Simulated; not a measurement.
**Eu2LuAl16BiRh4Si8: single-point calculation (part 1 of 2)**

Eu2LuAl16BiRh4Si8 (32 atoms in the cell), computed with DFT PBE, scalar-relativistic, plane waves, PAW, spin-polarised.

The structure derives from an entry of the Crystallography Open Database. It belongs to a series of runs on one base structure; here: search for the state of the open shells. Figures and captions count atoms from 1; the log counts them from 0 in places.

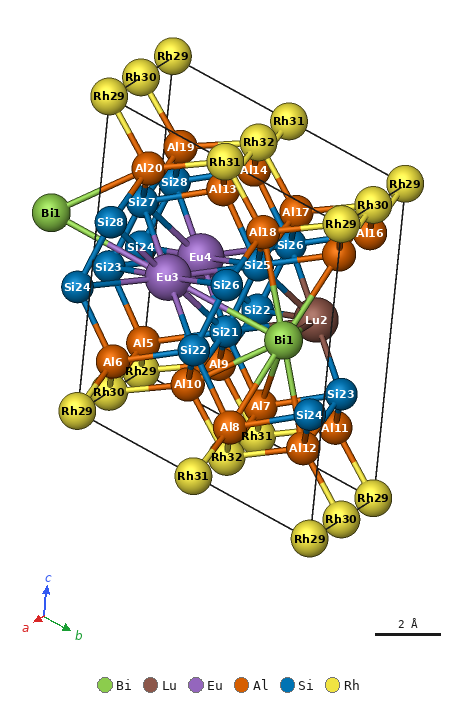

The structure as given in the input (ball-and-stick view of the cell of the calculation, seen slightly off an axis; bonded neighbours outside the cell are drawn too; atoms are numbered from 1 in the order of the input). An atom can appear more than once, as a periodic image.

**The input**
```yaml
crystal:
  lattice:
    - [0.0, -8.3406758976, 0.0]
    - [8.3406758976, 0.0, 0.0]
    - [-4.1703379488, 4.1703379488, 8.2956472473]
  atoms:
    - { symbol: Bi, position: [0.7514743024, 0.7494788938, 0.49988501] }
    - { symbol: Lu, position: [0.2537091911, 0.7524963066, 0.5022920498] }
    - { symbol: Eu, position: [0.7466965051, 0.2513105283, 0.4978174111], spin: 6.0 }
    - { symbol: Eu, position: [0.2485497643, 0.2551508255, 0.5005308151], spin: 6.0 }
    - { symbol: Al, position: [0.3331727512, 0.0765562872, 0.1651143494] }
    - { symbol: Al, position: [0.8354808352, 0.0826318265, 0.1726710585] }
    - { symbol: Al, position: [0.3324978137, 0.5811265987, 0.1676770786] }
    - { symbol: Al, position: [0.8297440379, 0.5862197234, 0.1667640081] }
    - { symbol: Al, position: [0.0868471161, 0.3340125205, 0.1715811426] }
    - { symbol: Al, position: [0.5894912163, 0.3374464648, 0.1715400635] }
    - { symbol: Al, position: [0.0856466224, 0.8346797244, 0.1714190081] }
    - { symbol: Al, position: [0.5824057774, 0.8332569529, 0.1694114879] }
    - { symbol: Al, position: [0.6670258403, 0.4206366734, 0.8362806383] }
    - { symbol: Al, position: [0.1643868709, 0.4154492656, 0.8322887195] }
    - { symbol: Al, position: [0.6691712677, 0.9204075034, 0.8318771342] }
    - { symbol: Al, position: [0.1665808129, 0.9156066551, 0.8332594082] }
    - { symbol: Al, position: [0.4142435076, 0.6671151435, 0.8310768467] }
    - { symbol: Al, position: [0.9140944316, 0.6612473239, 0.82883247] }
    - { symbol: Al, position: [0.4169543017, 0.1680602744, 0.8359941542] }
    - { symbol: Al, position: [0.9109371557, 0.166856566, 0.8303727305] }
    - { symbol: Si, position: [0.427731313, 0.4308719737, 0.3571950756] }
    - { symbol: Si, position: [0.9294584221, 0.4310230834, 0.3622087077] }
    - { symbol: Si, position: [0.4287420938, 0.9289422523, 0.3603033879] }
    - { symbol: Si, position: [0.9329400856, 0.9311304114, 0.3608385684] }
    - { symbol: Si, position: [0.5726733484, 0.5699296308, 0.6430824005] }
    - { symbol: Si, position: [0.0715837849, 0.5728271055, 0.6449630199] }
    - { symbol: Si, position: [0.5699726328, 0.0717058629, 0.6420914796] }
    - { symbol: Si, position: [0.0686604265, 0.0736874653, 0.6421915953] }
    - { symbol: Rh, position: [0.0021920374, -0.0015105745, 0.0027654947] }
    - { symbol: Rh, position: [0.4959042132, -0.0028065329, -0.0019402094] }
    - { symbol: Rh, position: [-0.0019629606, 0.4979352893, -0.002551262] }
    - { symbol: Rh, position: [0.4975939327, 0.5038642086, -0.00299982] }
basis:
  ecutwfc: 420
kpoints:
  mp_grid: { grid: [1, 1, 1], shift: [0.0, 0.0, 0.0] }
hamiltonian:
  xc: pbe
scf:
  occupations: { method: gaussian, width: 0.05 }
output:
  forces: true
  stress: true
  eigenvalues: true
  populations: true
  hubbard: { sites: [{ species: Eu, l: f }] }
magnetization:
  spin_polarized: true
```

Run on 8 threads of AMD EPYC (Zen 3), 32 GiB of memory available, shared host.

Command:
```bash
dft run input.yaml --threads 8 --pin off --max-ram 14336MiB --backend cpu --events-out ev --progress --plain --runs-dir out
```

**Log**
```
Warning: where an SCF of this run starts from atoms to list the orders of its open shells, Eu (sites 2, 3, from 0) starts with 6.32 μB on its 4f shell, in the place of the 6.00 μB that the deck gives it: an open f shell starts with all that it can hold by Hund's first rule. To start from spheres of the given moment, type scf.initial_density.shell_occupations: []
Lu: projections on atomic orbitals take those of the free atom [Kr 4d10] 4f14 5s2 5p6 5d1 6s2, of charge +0.00 (hamiltonian.pseudopotentials.projection_atoms); the dataset's partial waves leave at most 5.1e-5 of an orbital's norm unspanned inside its sphere
Eu: projections on atomic orbitals take those of the free atom [Kr 4d10] 4f7 5s2 5p6 5d0 6s2, of charge +0.00 (hamiltonian.pseudopotentials.projection_atoms); the dataset's partial waves leave at most 1.0e-3 of an orbital's norm unspanned inside its sphere
Engine: dft, x86_64-unknown-linux-gnu
Pseudopotentials: kind: paw
Pseudopotential: Bi, paw, valence charge 15, recommended cutoff 420 eV (normal), Bi.paw
Pseudopotential: Lu, paw, valence charge 25, recommended cutoff 420 eV (normal), Lu.paw
Pseudopotential: Eu, paw, valence charge 17, recommended cutoff 420 eV (normal), Eu.paw
Pseudopotential: Al, paw, valence charge 3, recommended cutoff 420 eV (normal), Al.paw
Pseudopotential: Si, paw, valence charge 4, recommended cutoff 420 eV (normal), Si.paw
Pseudopotential: Rh, paw, valence charge 17, recommended cutoff 420 eV (normal), Rh.paw
Functional definition: PBE
  parameter kappa = 0.804
  parameter beta = 0.06672455060314922
  exchange = pbe_x(kappa = kappa, mu = beta*pi^2/3)
  correlation = pbe_c(beta = beta)
Crystal: 32 atoms, lattice volume = 577.102 Å³
Basis set: ecut = 420 eV, 11183 PW (Γ), exchange–correlation on 120×120×144 points (8 copies of the dense FFT grid, shifted against one another)
Bands: 149, of which v1, the nominal top of the filled ones, is band 111 counted from 1 (110 counted from 0)
Symmetry: 1 space group operations
Space group: P1 (ITA 1), of the structure as read, at distance tolerance 8.3e-5 Å
Magnetic group: BNS 1.1 (UNI 1), of the structure as read, at distance tolerance 8.3e-5 Å
k-points: 1
Non-local potential: Bi, projectors of the file, l = 0: 2, l = 1: 2, l = 2: 2, l = 3: 2
Non-local potential: Lu, projectors of the file, l = 0: 3, l = 1: 2, l = 2: 2, l = 3: 3
Non-local potential: Eu, projectors of the file, l = 0: 3, l = 1: 2, l = 2: 2, l = 3: 3
Non-local potential: Al, projectors of the file, l = 0: 2, l = 1: 2, l = 2: 1
Non-local potential: Si, projectors of the file, l = 0: 2, l = 1: 2, l = 2: 2
Non-local potential: Rh, projectors of the file, l = 0: 3, l = 1: 2, l = 2: 2, l = 3: 1
PAW form: soft (Blöchl's): semilocal exchange-correlation on the pseudo side does not see the compensation charge
PAW one-centre angular grid: Bi, 590 points (default); XC on 64 Gauss nodes
PAW one-centre angular grid: Lu, 590 points (default); XC on 64 Gauss nodes
PAW one-centre angular grid: Eu, 590 points (default); XC on 64 Gauss nodes
PAW one-centre angular grid: Al, 110 points (default); XC on 64 Gauss nodes
PAW one-centre angular grid: Si, 110 points (default); XC on 64 Gauss nodes
PAW one-centre angular grid: Rh, 590 points (default); XC on 64 Gauss nodes
Initial density: superposition of atomic densities (chi_scale 0.1, normalization cell, long waves kept (reshape's long-wave potential 0.25 eV rms))
Starting moments: Σ|m| = 12 μB on 2 of 32 sites
Initial wavefunctions: pseudopotential atomic-orbital guess
Functional: x = pbe(κ = 0.804, μ = 0.2195149727645171), c = pbe(β = 0.06672455060314922)
SCF iter   1: F=—  HF=-84000.392302 eV  |F-HF|=—  |Δ(HF+E_count)|=         —  Δρ=8.50e-2 (↑8.50e-2 ↓7.82e-2)  dr2=5.28e2  dr2_m=9.48e-1  M=12.564 μB ∫|m|=15.297 μB  β_m=0.30  ethr=3.10e-3  ⟨swp⟩=8.0  Hψ=1515  notcnv=0  defer=2
Mixer restart at iter 1: flushing history
preconditioner: auto → Kerker (q_TF=auto, 2.327 Å⁻¹)  [metal: Δε(μ)=0.022 eV  Ē_g=6.571 eV  σ=0.050 eV  W_gap=0.24  n_scr=122 (ndim 8)  ℏωp=19.3 eV  f_vac=0.000  D(μ)=65.02/eV (n_scr^D=898)]
spin=Collinear: Kerker preconditioning applied to the charge; magnetization (m = ρ↑ − ρ↓) channel mixes plain (no charge-response kernel on spin).
SCF iter   2: F=—  HF=-83977.105899 eV  |F-HF|=—  |Δ(HF+E_count)|=    2.33e1  Δρ=2.52e-2 (↑2.52e-2 ↓2.23e-2)  dr2=3.76e1  dr2_m=2.99e-1  M=12.745 μB ∫|m|=14.680 μB  β_m=0.29  ethr=3.10e-3  ⟨swp⟩=5.0  Hψ=735  notcnv=0  defer=52
SCF iter   3: F=—  HF=-83974.591728 eV  |F-HF|=—  |Δ(HF+E_count)|=    2.51e0  Δρ=1.69e-2 (↑1.69e-2 ↓1.45e-2)  dr2=2.10e1  dr2_m=1.90e-1  M=13.924 μB ∫|m|=15.251 μB  β_m=0.49  ethr=3.10e-3  ⟨swp⟩=3.0  Hψ=510  notcnv=0  defer=52
SCF iter   4: F=—  HF=-83972.168271 eV  |F-HF|=—  |Δ(HF+E_count)|=    2.42e0  Δρ=7.55e-3 (↑7.55e-3 ↓6.19e-3)  dr2=4.16e0  dr2_m=2.16e-2  M=13.999 μB ∫|m|=15.673 μB  β_m=0.58  ethr=3.10e-3  ⟨swp⟩=4.5  Hψ=578  notcnv=0  defer=52
SCF iter   5: F=—  HF=-83971.811580 eV  |F-HF|=—  |Δ(HF+E_count)|=   3.57e-1  Δρ=3.83e-3 (↑3.83e-3 ↓3.18e-3)  dr2=7.28e-1  dr2_m=6.74e-3  M=14.000 μB ∫|m|=15.813 μB  β_m=0.62  ethr=1.87e-3  ⟨swp⟩=4.0  Hψ=619  notcnv=0  defer=52
SCF iter   6: F=—  HF=-83971.734791 eV  |F-HF|=—  |Δ(HF+E_count)|=   7.68e-2  Δρ=2.47e-3 (↑2.47e-3 ↓2.41e-3)  dr2=2.40e-1  dr2_m=2.05e-3  M=14.000 μB ∫|m|=15.704 μB  β_m=0.56  ethr=3.28e-4  ⟨swp⟩=4.0  Hψ=696  notcnv=0  defer=52
SCF iter   7: F=—  HF=-83971.692042 eV  |F-HF|=—  |Δ(HF+E_count)|=         —  Δρ=9.85e-4 (↑9.85e-4 ↓7.90e-4)  dr2=4.82e-2  dr2_m=7.06e-4  M=14.000 μB ∫|m|=15.637 μB  β_m=0.56  ethr=1.08e-4  ⟨swp⟩=3.0  Hψ=732  notcnv=0  defer=52
Mixer restart at iter 7: flushing history
SCF iter   8: F=—  HF=-83971.693107 eV  |F-HF|=—  |Δ(HF+E_count)|=   1.07e-3  Δρ=6.95e-4 (↑6.95e-4 ↓5.09e-4)  dr2=2.31e-2  dr2_m=4.40e-4  M=14.000 μB ∫|m|=15.595 μB  β_m=0.68  ethr=2.17e-5  ⟨swp⟩=2.0  Hψ=456  notcnv=0  defer=52
SCF iter   9: F=—  HF=-83971.695311 eV  |F-HF|=—  |Δ(HF+E_count)|=   2.20e-3  Δρ=5.54e-4 (↑5.54e-4 ↓4.47e-4)  dr2=1.20e-2  dr2_m=1.40e-4  M=14.000 μB ∫|m|=15.572 μB  β_m=0.66  ethr=1.04e-5  ⟨swp⟩=3.0  Hψ=682  notcnv=0  defer=52
SCF iter  10: F=—  HF=-83971.695181 eV  |F-HF|=—  |Δ(HF+E_count)|=   1.30e-4  Δρ=2.31e-4 (↑2.31e-4 ↓2.12e-4)  dr2=1.72e-3  dr2_m=1.09e-5  M=14.000 μB ∫|m|=15.537 μB  β_m=0.61  ethr=5.39e-6  ⟨swp⟩=3.0  Hψ=571  notcnv=0  defer=52
SCF iter  11: F=—  HF=-83971.695165 eV  |F-HF|=—  |Δ(HF+E_count)|=   1.63e-5  Δρ=1.36e-4 (↑1.36e-4 ↓1.05e-4)  dr2=5.51e-4  dr2_m=1.52e-5  M=14.000 μB ∫|m|=15.538 μB  β_m=0.76  ethr=7.75e-7  ⟨swp⟩=2.5  Hψ=515  notcnv=0  defer=52
SCF iter  12: F=—  HF=-83971.695312 eV  |F-HF|=—  |Δ(HF+E_count)|=   1.48e-4  Δρ=6.88e-5 (↑6.88e-5 ↓6.14e-5)  dr2=1.73e-4  dr2_m=2.96e-6  M=14.000 μB ∫|m|=15.549 μB  β_m=0.83  ethr=2.48e-7  ⟨swp⟩=2.0  Hψ=521  notcnv=0  defer=52
SCF iter  13: F=—  HF=-83971.695334 eV  |F-HF|=—  |Δ(HF+E_count)|=   2.14e-5  Δρ=5.98e-5 (↑5.98e-5 ↓5.42e-5)  dr2=1.07e-4  dr2_m=4.85e-7  M=14.000 μB ∫|m|=15.554 μB  β_m=0.70  ethr=7.81e-8  ⟨swp⟩=2.0  Hψ=513  notcnv=0  defer=52
SCF iter  14: F=—  HF=-83971.695325 eV  |F-HF|=—  |Δ(HF+E_count)|=   9.18e-6  Δρ=1.11e-5 (↑1.11e-5 ↓1.10e-5)  dr2=6.12e-6  dr2_m=5.79e-8  M=14.000 μB ∫|m|=15.554 μB  β_m=0.83  ethr=4.83e-8  ⟨swp⟩=2.0  Hψ=507  notcnv=0  defer=52
SCF iter  15: F=—  HF=-83994.677823 eV  |F-HF|=—  |Δ(HF+E_count)|=         —  Δρ=2.46e-1 (↑2.46e-1 ↓2.35e-1)  dr2=7.97e-1  dr2_m=3.06e2  M=0.194 μB ∫|m|=14.132 μB  β_m=1.00  ethr=2.76e-9  ⟨swp⟩=3.0  Hψ=523  notcnv=0  defer=52
Mixer restart at iter 15: flushing history
SCF iter  16: F=—  HF=-83972.306625 eV  |F-HF|=—  |Δ(HF+E_count)|=    2.24e1  Δρ=2.86e-2 (↑8.10e-3 ↓2.86e-2)  dr2=2.17e0  dr2_m=1.72e0  M=0.972 μB ∫|m|=15.161 μB  β_m=0.83  ethr=2.25e-5  ⟨swp⟩=6.5  Hψ=884  notcnv=0  defer=52
SCF iter  17: F=—  HF=-83970.977877 eV  |F-HF|=—  |Δ(HF+E_count)|=    1.33e0  Δρ=9.36e-3 (↑3.65e-3 ↓9.36e-3)  dr2=1.02e0  dr2_m=8.78e-2  M=2.526 μB ∫|m|=15.812 μB  β_m=0.74  ethr=2.25e-5  ⟨swp⟩=6.5  Hψ=1070  notcnv=0  defer=60
SCF iter  18: F=—  HF=-83972.093769 eV  |F-HF|=—  |Δ(HF+E_count)|=    1.12e0  Δρ=1.04e-2 (↑1.80e-3 ↓1.04e-2)  dr2=6.41e-1  dr2_m=1.29e-1  M=2.880 μB ∫|m|=16.224 μB  β_m=0.70  ethr=2.25e-5  ⟨swp⟩=6.0  Hψ=783  notcnv=0  defer=56
SCF iter  19: F=—  HF=-83971.622297 eV  |F-HF|=—  |Δ(HF+E_count)|=   4.71e-1  Δρ=2.40e-3 (↑1.04e-3 ↓2.40e-3)  dr2=4.82e-2  dr2_m=1.03e-2  M=2.649 μB ∫|m|=16.211 μB  β_m=0.81  ethr=2.25e-5  ⟨swp⟩=4.5  Hψ=738  notcnv=0  defer=56
SCF iter  20: F=—  HF=-83971.671398 eV  |F-HF|=—  |Δ(HF+E_count)|=   4.91e-2  Δρ=1.31e-3 (↑1.13e-3 ↓1.31e-3)  dr2=4.39e-2  dr2_m=2.48e-3  M=2.937 μB ∫|m|=16.572 μB  β_m=0.83  ethr=2.17e-5  ⟨swp⟩=2.5  Hψ=564  notcnv=0  defer=56
SCF iter  21: F=—  HF=-83971.691195 eV  |F-HF|=—  |Δ(HF+E_count)|=   1.98e-2  Δρ=1.73e-3 (↑5.56e-4 ↓1.73e-3)  dr2=1.94e-2  dr2_m=3.79e-3  M=3.073 μB ∫|m|=16.731 μB  β_m=0.86  ethr=1.98e-5  ⟨swp⟩=2.5  Hψ=505  notcnv=0  defer=56
SCF iter  22: F=—  HF=-83971.678777 eV  |F-HF|=—  |Δ(HF+E_count)|=   1.24e-2  Δρ=3.77e-4 (↑3.04e-4 ↓3.77e-4)  dr2=3.20e-3  dr2_m=1.13e-4  M=3.155 μB ∫|m|=16.920 μB  β_m=0.76  ethr=8.74e-6  ⟨swp⟩=3.0  Hψ=703  notcnv=0  defer=56
SCF iter  23: F=—  HF=-83971.677737 eV  |F-HF|=—  |Δ(HF+E_count)|=   1.04e-3  Δρ=2.99e-4 (↑2.27e-4 ↓2.99e-4)  dr2=2.10e-3  dr2_m=7.55e-5  M=3.147 μB ∫|m|=16.942 μB  β_m=0.64  ethr=1.44e-6  ⟨swp⟩=3.0  Hψ=625  notcnv=0  defer=56
SCF iter  24: F=—  HF=-83971.677375 eV  |F-HF|=—  |Δ(HF+E_count)|=   3.62e-4  Δρ=1.21e-4 (↑1.08e-4 ↓1.21e-4)  dr2=4.20e-4  dr2_m=1.44e-5  M=3.123 μB ∫|m|=16.911 μB  β_m=0.72  ethr=9.46e-7  ⟨swp⟩=3.0  Hψ=541  notcnv=0  defer=56
SCF iter  25: F=—  HF=-83971.677445 eV  |F-HF|=—  |Δ(HF+E_count)|=         —  Δρ=1.39e-4 (↑5.34e-5 ↓1.39e-4)  dr2=1.48e-4  dr2_m=2.21e-5  M=3.108 μB ∫|m|=16.894 μB  ethr=1.89e-7  ⟨swp⟩=2.0  Hψ=520  notcnv=0  defer=56
Mixer restart at iter 25: flushing history
SCF iter  26: F=—  HF=-83971.685063 eV  |F-HF|=—  |Δ(HF+E_count)|=         —  Δρ=1.82e-5 (↑1.82e-5 ↓5.27e-6)  dr2=2.66e-6  dr2_m=4.09e-7  M=14.000 μB ∫|m|=15.553 μB  β_m=0.72  ethr=2.76e-9  ⟨swp⟩=5.5  Hψ=1040  notcnv=0  defer=52
SCF iter  27: F=—  HF=-83971.685064 eV  |F-HF|=—  |Δ(HF+E_count)|=   1.06e-6  Δρ=1.22e-5 (↑1.22e-5 ↓3.74e-6)  dr2=1.33e-6  dr2_m=1.84e-7  M=14.000 μB ∫|m|=15.553 μB  β_m=0.58  ethr=1.20e-9  ⟨swp⟩=2.5  Hψ=612  notcnv=0  defer=52
SCF iter  28: F=—  HF=-83971.685064 eV  |F-HF|=—  |Δ(HF+E_count)|=   5.21e-7  Δρ=3.32e-6 (↑3.32e-6 ↓1.72e-6)  dr2=3.47e-7  dr2_m=1.11e-8  M=14.000 μB ∫|m|=15.553 μB  β_m=0.79  ethr=5.98e-10  ⟨swp⟩=2.5  Hψ=430  notcnv=0  defer=52
SCF iter  29: F=—  HF=-83971.685064 eV  |F-HF|=—  |Δ(HF+E_count)|=   6.48e-8  Δρ=1.62e-6 (↑1.62e-6 ↓1.45e-6)  dr2=9.37e-8  dr2_m=1.09e-9  M=14.000 μB ∫|m|=15.552 μB  β_m=0.68  ethr=1.56e-10  ⟨swp⟩=2.0  Hψ=521  notcnv=0  defer=52
SCF iter  30: F=—  HF=-83971.685064 eV  |F-HF|=—  |Δ(HF+E_count)|=   1.12e-8  Δρ=9.90e-7 (↑9.90e-7 ↓6.89e-7)  dr2=2.28e-8  dr2_m=8.43e-10  M=14.000 μB ∫|m|=15.552 μB  β_m=0.58  ethr=4.22e-11  ⟨swp⟩=3.0  Hψ=638  notcnv=0  defer=52
SCF iter  31: F=—  HF=-83971.685064 eV  |F-HF|=—  |Δ(HF+E_count)|=   1.00e-9  Δρ=7.25e-7 (↑7.25e-7 ↓3.87e-7)  dr2=1.08e-8  dr2_m=5.18e-10  M=14.000 μB ∫|m|=15.552 μB  β_m=0.73  ethr=1.03e-11  ⟨swp⟩=3.0  Hψ=614  notcnv=0  defer=52
SCF iter  32: F=-83971.685064 eV  HF=-83971.685064 eV  |F-HF|=4.29e-8  |Δ(HF+E_count)|=   6.11e-9  Δρ=2.02e-6 (↑2.02e-6 ↓3.40e-7)  dr2=4.17e-8  dr2_m=5.00e-9  M=14.000 μB ∫|m|=15.552 μB  ethr=4.88e-12  ⟨swp⟩=15.5  Hψ=2332  notcnv=0
SCF 1 converged in 32 iterations: F = -83971.685064 eV  dr2 = 4.17e-8
  greatest PAW one-centre occupation: 1.000 electrons in one spin orbital (limit 2), on the Rh atom at site 30 (counted from 0), in its partial waves of l = 0
the SCF closed 10.24 meV above the free energy of iteration 14 of the SCF that came to this state, or of a state that it met there and left: the closed state is not the lowest of this functional
SCF converged after 32 iterations
Magnetization: 14.0000 μB (118.0000 up, 104.0000 down)
Absolute magnetization: 15.5725 μB (∫|ρ↑−ρ↓|, with the PAW one-centre terms)
Spin contamination: 1.0152 ħ² per cell (⟨S²⟩ above its minimum at these occupations)
```

Time and hardware: the PBE single point behind this (32 atoms in its input) needed 13 s of wall time on 8 threads of AMD EPYC 7R43 (Zen 3). The machine was shared, so the time is rough. The program was a development build.
